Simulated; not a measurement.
**Charge state +1 of V_Li in Li2O (Fm-3m)**

Aim: the structure, spin and electronic states of V_Li in Li2O (Fm-3m) with charge +1. The model is a cell of 81 host atoms with 1 Li taken out.

Calculated with an electronic-structure code; plane-wave PAW DFT, PBEsol; relaxation and single points of a defect supercell at fixed charge in a uniform background.

## Step 1: The structure

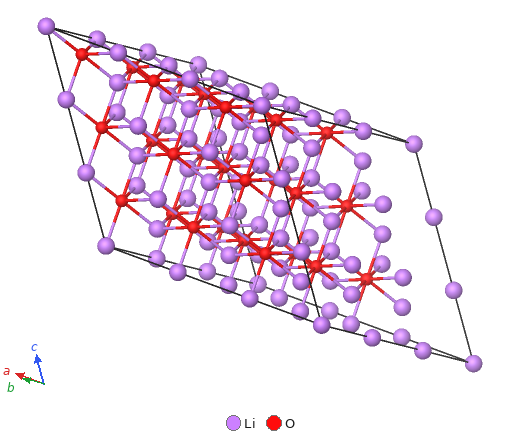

Start, viewed from a free direction; lithium purple, oxygen red. Bonds to atoms that aren't drawn are left out. Some periodic images of atoms are drawn too.

The cell holds 80 atoms: 53 Li and 27 O. Cell: a = 9.712 Å, b = 9.712 Å, c = 9.712 Å, α = 60.0°, β = 60.0°, γ = 60.0°. It derives from Li2O (space group Fm-3m). Nearest the centre at fractional (0.250, 0.583, 0.583): O26 at 1.98 Å, O44 at 1.98 Å, O50 at 1.98 Å, O53 at 1.98 Å, Li40 at 2.29 Å, Li16 at 2.29 Å, Li22 at 2.29 Å, Li25 at 2.29 Å. The cell carries charge +1.

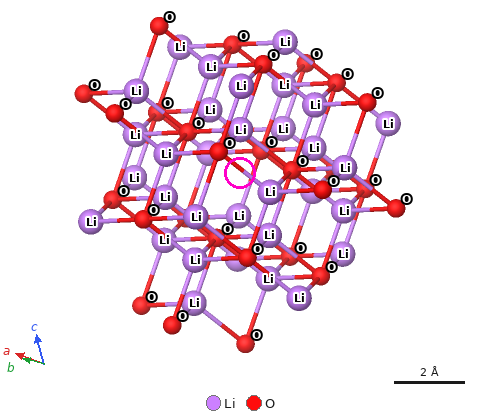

The atoms within 5 Å of the centre. A ring marks the centre wherever it is empty.

Known beforehand: the electronic dielectric constant, 2.94, and the static one, 7.44, from a response run on this crystal (DFPT, PBEsol) at that run's own cell.

The cell's shortest repeat is 9.7 Å.

## Step 2: Relaxation, PBEsol

Each atom starts 0.05 Å or so off its site in a random direction: a symmetric start keeps its symmetry, and would miss off-centre moves and Jahn–Teller distortions. Forces are taken at one point at (¼, ¼, ¼). The cell holds 1 electron fewer than the neutral one, with a uniform background that keeps it neutral on the whole.

A first try with fixed occupations did not converge (100 cycles in all, 25 s). This run has a Fermi–Dirac width of 0.01 eV.

qp1.relax_smeared/input.yaml reads:

```yaml
crystal:
  lattice:
    - [0.0, 6.86718926, 6.86718926]
    - [6.86718926, 0.0, 6.86718926]
    - [6.86718926, 6.86718926, 0.0]
  atoms:
    - { symbol: Li, position: [0.25, 0.25, 0.25] }
    - { symbol: Li, position: [0.08333333, 0.08333333, 0.08333333] }
    - { symbol: O, position: [0.0, 0.0, 0.0] }
    - { symbol: Li, position: [0.25, 0.25, 0.58333333] }
    - { symbol: Li, position: [0.08333333, 0.08333333, 0.41666667] }
    - { symbol: O, position: [0.0, 0.0, 0.33333333] }
    - { symbol: Li, position: [0.25, 0.25, 0.91666667] }
    - { symbol: Li, position: [0.08333333, 0.08333333, 0.75] }
    - { symbol: O, position: [0.0, 0.0, 0.66666667] }
    - { symbol: Li, position: [0.25, 0.58333333, 0.25] }
    - { symbol: Li, position: [0.08333333, 0.41666667, 0.08333333] }
    - { symbol: O, position: [0.0, 0.33333333, 0.0] }
    - { symbol: Li, position: [0.08333333, 0.41666667, 0.41666667] }
    - { symbol: O, position: [0.0, 0.33333333, 0.33333333] }
    - { symbol: Li, position: [0.25, 0.58333333, 0.91666667] }
    - { symbol: Li, position: [0.08333333, 0.41666667, 0.75] }
    - { symbol: O, position: [0.0, 0.33333333, 0.66666667] }
    - { symbol: Li, position: [0.25, 0.91666667, 0.25] }
    - { symbol: Li, position: [0.08333333, 0.75, 0.08333333] }
    - { symbol: O, position: [0.0, 0.66666667, 0.0] }
    - { symbol: Li, position: [0.25, 0.91666667, 0.58333333] }
    - { symbol: Li, position: [0.08333333, 0.75, 0.41666667] }
    - { symbol: O, position: [0.0, 0.66666667, 0.33333333] }
    - { symbol: Li, position: [0.25, 0.91666667, 0.91666667] }
    - { symbol: Li, position: [0.08333333, 0.75, 0.75] }
    - { symbol: O, position: [0.0, 0.66666667, 0.66666667] }
    - { symbol: Li, position: [0.58333333, 0.25, 0.25] }
    - { symbol: Li, position: [0.41666667, 0.08333333, 0.08333333] }
    - { symbol: O, position: [0.33333333, 0.0, 0.0] }
    - { symbol: Li, position: [0.58333333, 0.25, 0.58333333] }
    - { symbol: Li, position: [0.41666667, 0.08333333, 0.41666667] }
    - { symbol: O, position: [0.33333333, 0.0, 0.33333333] }
    - { symbol: Li, position: [0.58333333, 0.25, 0.91666667] }
    - { symbol: Li, position: [0.41666667, 0.08333333, 0.75] }
    - { symbol: O, position: [0.33333333, 0.0, 0.66666667] }
    - { symbol: Li, position: [0.58333333, 0.58333333, 0.25] }
    - { symbol: Li, position: [0.41666667, 0.41666667, 0.08333333] }
    - { symbol: O, position: [0.33333333, 0.33333333, 0.0] }
    - { symbol: Li, position: [0.58333333, 0.58333333, 0.58333333] }
    - { symbol: Li, position: [0.41666667, 0.41666667, 0.41666667] }
    - { symbol: O, position: [0.33333333, 0.33333333, 0.33333333] }
    - { symbol: Li, position: [0.58333333, 0.58333333, 0.91666667] }
    - { symbol: Li, position: [0.41666667, 0.41666667, 0.75] }
    - { symbol: O, position: [0.33333333, 0.33333333, 0.66666667] }
    - { symbol: Li, position: [0.58333333, 0.91666667, 0.25] }
    - { symbol: Li, position: [0.41666667, 0.75, 0.08333333] }
    - { symbol: O, position: [0.33333333, 0.66666667, 0.0] }
    - { symbol: Li, position: [0.58333333, 0.91666667, 0.58333333] }
    - { symbol: Li, position: [0.41666667, 0.75, 0.41666667] }
    - { symbol: O, position: [0.33333333, 0.66666667, 0.33333333] }
    - { symbol: Li, position: [0.58333333, 0.91666667, 0.91666667] }
    - { symbol: Li, position: [0.41666667, 0.75, 0.75] }
    - { symbol: O, position: [0.33333333, 0.66666667, 0.66666667] }
    - { symbol: Li, position: [0.91666667, 0.25, 0.25] }
    - { symbol: Li, position: [0.75, 0.08333333, 0.08333333] }
    - { symbol: O, position: [0.66666667, 0.0, 0.0] }
    - { symbol: Li, position: [0.91666667, 0.25, 0.58333333] }
    - { symbol: Li, position: [0.75, 0.08333333, 0.41666667] }
    - { symbol: O, position: [0.66666667, 0.0, 0.33333333] }
    - { symbol: Li, position: [0.91666667, 0.25, 0.91666667] }
    - { symbol: Li, position: [0.75, 0.08333333, 0.75] }
    - { symbol: O, position: [0.66666667, 0.0, 0.66666667] }
    - { symbol: Li, position: [0.91666667, 0.58333333, 0.25] }
    - { symbol: Li, position: [0.75, 0.41666667, 0.08333333] }
    - { symbol: O, position: [0.66666667, 0.33333333, 0.0] }
    - { symbol: Li, position: [0.91666667, 0.58333333, 0.58333333] }
    - { symbol: Li, position: [0.75, 0.41666667, 0.41666667] }
    - { symbol: O, position: [0.66666667, 0.33333333, 0.33333333] }
    - { symbol: Li, position: [0.91666667, 0.58333333, 0.91666667] }
    - { symbol: Li, position: [0.75, 0.41666667, 0.75] }
    - { symbol: O, position: [0.66666667, 0.33333333, 0.66666667] }
    - { symbol: Li, position: [0.91666667, 0.91666667, 0.25] }
    - { symbol: Li, position: [0.75, 0.75, 0.08333333] }
    - { symbol: O, position: [0.66666667, 0.66666667, 0.0] }
    - { symbol: Li, position: [0.91666667, 0.91666667, 0.58333333] }
    - { symbol: Li, position: [0.75, 0.75, 0.41666667] }
    - { symbol: O, position: [0.66666667, 0.66666667, 0.33333333] }
    - { symbol: Li, position: [0.91666667, 0.91666667, 0.91666667] }
    - { symbol: Li, position: [0.75, 0.75, 0.75] }
    - { symbol: O, position: [0.66666667, 0.66666667, 0.66666667] }
  host:
    repeats: [3, 3, 3]
    atoms:
      - { symbol: Li, position: [0.75, 0.75, 0.75] }
      - { symbol: Li, position: [0.25, 0.25, 0.25] }
      - { symbol: O, position: [0.0, 0.0, 0.0] }
total_charge: 1
basis:
  ecutwfc: 420
  xc_grid: 2
hamiltonian:
  xc: pbesol
  pseudopotentials: { kind: paw, paw: { folder: soft_1 }, xc_functional: pbe }
kpoints:
  mp_grid: { grid: [1, 1, 1], shift: [0.25, 0.25, 0.25] }
scf:
  occupations: { method: fermi_dirac, width: 0.01 }
  max_iter: 100
output:
  forces: true
  charged_corrections:
    epsilon: 2.94
    static_epsilon: 7.44
    defect_position: [0.25, 0.583333, 0.583333]
relax:
  f_tol: 0.02
  max_steps: 80
  random_displacement: { amplitude: 0.05, seed: 1684 }
checkpoint:
  write: "../qp1.relax_smeared.run"
  compress: false
  write_wavefunctions: true
  write_every: 100000
```

Command:

```sh
$ dft run input.yaml --threads 4 --pin off --max-ram 7536MiB --backend cpu --events-out ev --progress --plain --runs-dir out
```

Numbers of over 12 decimals in the logs are rounded to 6 here.

What it wrote:

```text
[... repeated set-up lines and file paths are left out, and long positions are rounded to six places ...]
Engine: dft, x86_64-unknown-linux-gnu
Pseudopotentials: kind: paw
Pseudopotential: Li, paw, valence charge 3, recommended cutoff 420 eV (normal), soft_1/Li.paw
Pseudopotential: O, paw, valence charge 6, recommended cutoff 420 eV (normal), soft_1/O.paw
Functional definition: PBEsol
  exchange = pbesol_x
  correlation = pbesol_c
Crystal: 80 atoms, lattice volume = 647.690 Å³
Basis set: ecut = 420 eV, 12627 PW (Γ), exchange–correlation on 144×144×144 points (8 copies of the dense FFT grid, shifted against one another)
Bands: 240, of which v1, the nominal top of the filled ones, is band 160 counted from 1 (159 counted from 0)
Symmetry: 1 space group operations
k-points: 1
Non-local potential: Li, projectors of the file, l = 0: 3, l = 1: 2, l = 2: 1
Non-local potential: O, projectors of the file, l = 0: 2, l = 1: 2, l = 2: 1
PAW form: soft (Blöchl's): semilocal exchange-correlation on the pseudo side does not see the compensation charge
PAW frozen core: O, regenerated for the run's functional, and the local potential with it (the file was generated under x = pbe(κ = 0.804, μ = 0.219515), c = pbe(β = 0.066725))
PAW one-centre angular grid: Li, 110 points (default); XC on 64 Gauss nodes
PAW one-centre angular grid: O, 110 points (default); XC on 64 Gauss nodes
Initial density: superposition of atomic densities (chi_scale 0.1, normalization cell, long waves kept (reshape's long-wave potential 0.19 eV rms))
Initial wavefunctions: pseudopotential atomic-orbital guess
Functional: x = pbesol(κ = 0.804, μ = 0.123457), c = pbesol(β = 0.046)
SCF iter   1: F=—  HF=-25981.925951 eV  |F-HF|=—  |Δ(HF+E_count)|=         —  Δρ=6.12e-2  dr2=2.45e1  ethr=3.10e-3  ⟨swp⟩=5.0  Hψ=933  notcnv=0  defer=50
preconditioner: auto → Resta (q_TF=auto, 2.426 Å⁻¹)  ε∞=3.0  [insulator: Δε(μ)=0.104 eV  Ē_g=15.113 eV  σ=0.010 eV  W_gap=0.99  n_scr=168 (ndim 8)  ℏωp=21.3 eV  f_vac=0.000  D(μ)=2.21/eV (n_scr^D=0)  ε∞_Penn≈3.0]
SCF iter   2: F=—  HF=-25981.548113 eV  |F-HF|=—  |Δ(HF+E_count)|=   3.78e-1  Δρ=4.75e-2  dr2=1.75e1  ethr=3.10e-3  ⟨swp⟩=2.0  Hψ=289  notcnv=0  defer=75
SCF iter   3: F=—  HF=-25982.124109 eV  |F-HF|=—  |Δ(HF+E_count)|=   5.76e-1  Δρ=3.69e-2  dr2=1.00e1  ethr=3.10e-3  ⟨swp⟩=3.0  Hψ=388  notcnv=0  defer=75
SCF iter   4: F=—  HF=-25982.165862 eV  |F-HF|=—  |Δ(HF+E_count)|=   4.18e-2  Δρ=2.39e-2  dr2=4.97e0  ethr=3.10e-3  ⟨swp⟩=2.0  Hψ=168  notcnv=0  defer=75
SCF iter   5: F=—  HF=-25981.582286 eV  |F-HF|=—  |Δ(HF+E_count)|=   5.84e-1  Δρ=1.57e-2  dr2=1.89e0  ethr=1.55e-3  ⟨swp⟩=2.0  Hψ=168  notcnv=0  defer=75
SCF iter   6: F=—  HF=-25981.631761 eV  |F-HF|=—  |Δ(HF+E_count)|=   4.95e-2  Δρ=1.52e-2  dr2=2.34e0  ethr=5.91e-4  ⟨swp⟩=1.0  Hψ=276  notcnv=0  defer=75
SCF iter   7: F=—  HF=-25981.425402 eV  |F-HF|=—  |Δ(HF+E_count)|=   2.06e-1  Δρ=8.77e-3  dr2=6.96e-1  ethr=5.91e-4  ⟨swp⟩=2.0  Hψ=166  notcnv=0  defer=75
SCF iter   8: F=—  HF=-25981.350327 eV  |F-HF|=—  |Δ(HF+E_count)|=   7.51e-2  Δρ=5.78e-3  dr2=1.86e-1  ethr=2.18e-4  ⟨swp⟩=2.0  Hψ=172  notcnv=0  defer=75
SCF iter   9: F=—  HF=-25981.373339 eV  |F-HF|=—  |Δ(HF+E_count)|=   2.30e-2  Δρ=2.21e-2  dr2=4.12e0  ethr=5.82e-5  ⟨swp⟩=2.0  Hψ=277  notcnv=0  defer=75  recentre
SCF iter  10: F=—  HF=-25981.341332 eV  |F-HF|=—  |Δ(HF+E_count)|=   3.20e-2  Δρ=3.32e-3  dr2=9.20e-2  ethr=5.82e-5  ⟨swp⟩=2.0  Hψ=245  notcnv=0  defer=75
SCF iter  11: F=—  HF=-25981.335597 eV  |F-HF|=—  |Δ(HF+E_count)|=   5.73e-3  Δρ=1.74e-3  dr2=2.25e-2  ethr=2.87e-5  ⟨swp⟩=1.0  Hψ=165  notcnv=0  defer=75
SCF iter  12: F=—  HF=-25981.335428 eV  |F-HF|=—  |Δ(HF+E_count)|=   1.69e-4  Δρ=2.34e-3  dr2=3.23e-2  ethr=7.03e-6  ⟨swp⟩=1.0  Hψ=165  notcnv=0  defer=75
SCF iter  13: F=—  HF=-25981.334529 eV  |F-HF|=—  |Δ(HF+E_count)|=   8.99e-4  Δρ=8.80e-4  dr2=5.58e-3  ethr=7.03e-6  ⟨swp⟩=1.0  Hψ=165  notcnv=0  defer=75
SCF iter  14: F=—  HF=-25981.334987 eV  |F-HF|=—  |Δ(HF+E_count)|=   4.58e-4  Δρ=7.57e-4  dr2=4.78e-3  ethr=1.74e-6  ⟨swp⟩=1.0  Hψ=165  notcnv=0  defer=75
SCF iter  15: F=—  HF=-25981.334871 eV  |F-HF|=—  |Δ(HF+E_count)|=   1.16e-4  Δρ=3.28e-4  dr2=9.05e-4  ethr=1.49e-6  ⟨swp⟩=1.0  Hψ=165  notcnv=0  defer=75
SCF iter  16: F=—  HF=-25981.334852 eV  |F-HF|=—  |Δ(HF+E_count)|=   1.90e-5  Δρ=1.65e-4  dr2=1.51e-4  ethr=2.83e-7  ⟨swp⟩=1.0  Hψ=165  notcnv=0  defer=75
SCF iter  17: F=-25981.334841 eV  HF=-25981.334847 eV  |F-HF|=6.09e-6  |Δ(HF+E_count)|=   5.32e-6  Δρ=2.91e-5  dr2=6.85e-6  ethr=3.12e-9  ⟨swp⟩=2.0  Hψ=492  notcnv=0
SCF 1 converged in 17 iterations: F = -25981.334841 eV  dr2 = 6.85e-6
  greatest PAW one-centre occupation: 1.000 electrons in one spin orbital (limit 2), on the Li atom at site 59 (counted from 0), in its partial waves of l = 0
relax step   1: F+E_penalty+E_count = -25981.33484089 eV  Δ(F+E_penalty+E_count) = +0.000e0 eV  max|allowed force component| = 1.063e0 eV/Å  Δτ_max = 0.0000 Å  (17 SCF iters, dr2 threshold 1.00e-5 eV, accepted)
[... the SCF cycles and remarks between the steps are left out from here to the last step ...]
relax step   2: F+E_penalty+E_count = -25982.18446415 eV  Δ(F+E_penalty+E_count) = -8.496e-1 eV  max|allowed force component| = 5.988e-1 eV/Å  Δτ_max = 0.0928 Å  (10 SCF iters, dr2 threshold 7.06e-5 eV, accepted)
relax step   3: F+E_penalty+E_count = -25982.75389775 eV  Δ(F+E_penalty+E_count) = -5.694e-1 eV  max|allowed force component| = 8.834e-2 eV/Å  Δτ_max = 0.1864 Å  (9 SCF iters, dr2 threshold 2.24e-5 eV, accepted)
relax step   4: F+E_penalty+E_count = -25982.76521818 eV  Δ(F+E_penalty+E_count) = -1.132e-2 eV  max|allowed force component| = 2.385e-2 eV/Å  Δτ_max = 0.0253 Å  (10 SCF iters, dr2 threshold 4.88e-7 eV, accepted)
SCF iter   1: F=—  HF=-25982.765761 eV  |F-HF|=—  |Δ(HF+E_count)|=         —  Δρ=1.19e-3  dr2=8.60e-3  ethr=1.39e-4  ⟨swp⟩=5.0  Hψ=504  notcnv=0  defer=42
SCF iter   2: F=—  HF=-25982.765640 eV  |F-HF|=—  |Δ(HF+E_count)|=   1.21e-4  Δρ=5.25e-4  dr2=2.63e-3  ethr=2.69e-6  ⟨swp⟩=1.0  Hψ=276  notcnv=0  defer=73
SCF iter   3: F=—  HF=-25982.765586 eV  |F-HF|=—  |Δ(HF+E_count)|=   5.46e-5  Δρ=2.59e-4  dr2=8.85e-4  ethr=8.21e-7  ⟨swp⟩=1.0  Hψ=165  notcnv=0  defer=73
SCF iter   4: F=—  HF=-25982.765481 eV  |F-HF|=—  |Δ(HF+E_count)|=   1.05e-4  Δρ=8.65e-5  dr2=1.76e-4  ethr=2.77e-7  ⟨swp⟩=1.0  Hψ=165  notcnv=0  defer=73
SCF iter   5: F=—  HF=-25982.765444 eV  |F-HF|=—  |Δ(HF+E_count)|=   3.65e-5  Δρ=3.57e-5  dr2=3.62e-5  ethr=5.49e-8  ⟨swp⟩=3.0  Hψ=268  notcnv=0  defer=73
SCF iter   6: F=—  HF=-25982.765784 eV  |F-HF|=—  |Δ(HF+E_count)|=   3.39e-4  Δρ=1.43e-5  dr2=3.15e-6  ethr=1.13e-8  ⟨swp⟩=2.0  Hψ=237  notcnv=0  defer=73
SCF iter   7: F=—  HF=-25982.765784 eV  |F-HF|=—  |Δ(HF+E_count)|=   2.60e-7  Δρ=6.30e-6  dr2=5.62e-7  ethr=9.86e-10  ⟨swp⟩=2.0  Hψ=243  notcnv=0  defer=73
SCF iter   8: F=—  HF=-25982.765783 eV  |F-HF|=—  |Δ(HF+E_count)|=   3.73e-9  Δρ=6.13e-6  dr2=1.32e-7  ethr=1.75e-10  ⟨swp⟩=2.0  Hψ=236  notcnv=0  defer=73
SCF iter   9: F=-25982.765783 eV  HF=-25982.765783 eV  |F-HF|=3.73e-8  |Δ(HF+E_count)|=   7.67e-9  Δρ=4.29e-6  dr2=6.15e-8  ethr=3.13e-11  ⟨swp⟩=3.0  Hψ=488  notcnv=0
SCF 5 converged in 9 iterations: F = -25982.765783 eV  dr2 = 6.15e-8
relax step   5: F+E_penalty+E_count = -25982.76578345 eV  Δ(F+E_penalty+E_count) = -5.653e-4 eV  max|allowed force component| = 1.820e-2 eV/Å  Δτ_max = 0.0159 Å  (9 SCF iters, accepted)
NSCF: frozen V_eff on 1 k-points
the band table was solved once a step of the walk had ended and its energy, with any forces and stress, was formed, with the checks that follow a solve (1079 applications of the Hamiltonian). They found nothing against the state; [...]
SCF converged after 9 iterations
Free energy (F): -25982.765783 eV
Harris-Foulkes:  -25982.765783 eV  (|F-HF|=3.73e-8)
Internal energy: -25982.738069 eV  (E = F + TS)
E sigma→0 (E₀):  -25982.751926 eV
Entropy (-TS):   -0.027714 eV (-0.346 meV/atom)
Fermi energy:    2.748761 eV
--- Per-component energies (eV) ---
  E_band       = -4573.262796
  E_kinetic    = 5490.850004
  E_local      = -15516.371072  (includes V_loc(G=0)·N_el)
  E_nonlocal   = 407.313654
  E_hartree    = 5103.044002
  E_xc         = -2420.924356
  E_vxc        = -3116.150635  (∫ρ·V_xc dr)
  E_paw        = -5438.948666  (= ΣΔE_a)
  E_vpaw       = -2045.029710  (= ΣTr[D̂ρ^β])
  E_aug_tail   = 0.036465  (compensation charges beyond the density's cutoff)
  E_ewald      = -13608.690873
  E_core_change = 0.952774  (= ΣΔE_core)
  E_smearing   = -0.027714  (= −TS)
  E_closure    = -0.000000  (closes the sum)
  E_deformation_potential = 17.503003  (in the stress; not in F)
  Σ components = -25982.765783   (vs F -25982.765783, Δ=0.00e0)
--- Forces (eV/Å), atoms counted from 1 ---
  atom   1  Li    -0.00683104     0.00125952    -0.00422984
  atom   2  Li     0.00289679    -0.00399666     0.00136089
  [... 13 atoms left out ...]
  atom  16  Li     0.00628303     0.00126665     0.00660668
  [... 5 atoms left out ...]
  atom  22  Li     0.00512062     0.00679907     0.00631811
  [... 2 atoms left out ...]
  atom  25  Li     0.01262898     0.00456735     0.00975825
  atom  26  O     -0.00294552    -0.00178648    -0.00035005
  [... 13 atoms left out ...]
  atom  40  Li     0.00971219     0.00099922     0.00681609
  [... 2 atoms left out ...]
  atom  43  Li     0.00854571     0.00327286     0.00904657
  atom  44  O     -0.00197039    -0.00200824    -0.00098458
  [... 4 atoms left out ...]
  atom  49  Li     0.00776835     0.00384497     0.01820062
  atom  50  O     -0.00094515    -0.00178352    -0.00438891
  [... 2 atoms left out ...]
  atom  53  O     -0.00389748    -0.00390672    -0.00523944
  [... 27 atoms left out ...]
  max |Σ_I F_I| component: 1.79e-5 eV/Å
--- Charged-cell corrections in eV (Makov–Payne, q = +1.000 e, ε = 7.440) ---
  F (periodic)     = -25982.765783  (uncorrected; the corrections below are reported, never added to it)
  E_corr1          = +0.323047  (monopole, q²α_M/2εL)
  F Makov-Payne    = -25982.442736  (F + E_corr1; no measured alignment; for a localised charge, not one spread in a band: unchecked)
  no potential alignment in this run, which stands beside a crystal: run the host's input off dft write-host-input, and read the two finished runs by dft place-levels (neither reads a slab, a wire or a sheet, whose cell leaves a vacuum)
--- Band table (eV) ---
  k-point 0: bands = ["-39.3767", "-39.3353", "-39.3233", "-39.3230", [... 232 left out ...] "16.0267", "16.1057", "16.1076", "16.1200"]
--- Relaxed structure (5 steps of the walk, 5 accepted, 0 SCFs on fresh bases) ---
  F+E_penalty+E_count = -25982.76578345 eV   max|allowed force component| = 1.820e-2 eV/Å
  atoms:
    - { symbol: Li, position: [0.247365, 0.251250, 0.251808] }
    - { symbol: Li, position: [0.082200, 0.083624, 0.084534] }
    [... 13 atoms left out ...]
    - { symbol: Li, position: [0.098141, 0.431553, 0.735364] }
    [... 5 atoms left out ...]
    - { symbol: Li, position: [0.098099, 0.734512, 0.432390] }
    [... 2 atoms left out ...]
    - { symbol: Li, position: [0.100086, 0.732687, 0.733689] }
    - { symbol: O, position: [-0.015579, 0.671722, 0.672476] }
    [... 13 atoms left out ...]
    - { symbol: Li, position: [0.401173, 0.431449, 0.432324] }
    [... 2 atoms left out ...]
    - { symbol: Li, position: [0.399615, 0.433225, 0.733915] }
    - { symbol: O, position: [0.338225, 0.317941, 0.672486] }
    [... 4 atoms left out ...]
    - { symbol: Li, position: [0.399155, 0.732499, 0.434606] }
    - { symbol: O, position: [0.338197, 0.671705, 0.318680] }
    [... 2 atoms left out ...]
    - { symbol: O, position: [0.338441, 0.671901, 0.672744] }
    [... 27 atoms left out ...]
```

Elapsed: 30 s, on 4 threads of Intel Xeon 6975P-C (Granite Rapids), shared host; peak memory 1.3 GiB.

(Part 1 of 2 ends here.)

[Logs are printed without paths, hosts, clocks, repeated set-up lines and the standing remarks that a program may print on its own settings, such as how far it seeks lower states.]

[Hosts, paths, dates, database ids (printed as entryN), source tags and the programs' standing remarks are cut or masked in the printed files.]

[A defect's name tells the site on which it was built; relaxed atoms can leave that site.]

[For some hosts the program warned that the k-mesh of the response run may be too coarse for force constants and the static dielectric constant; such warnings are not shown here.]
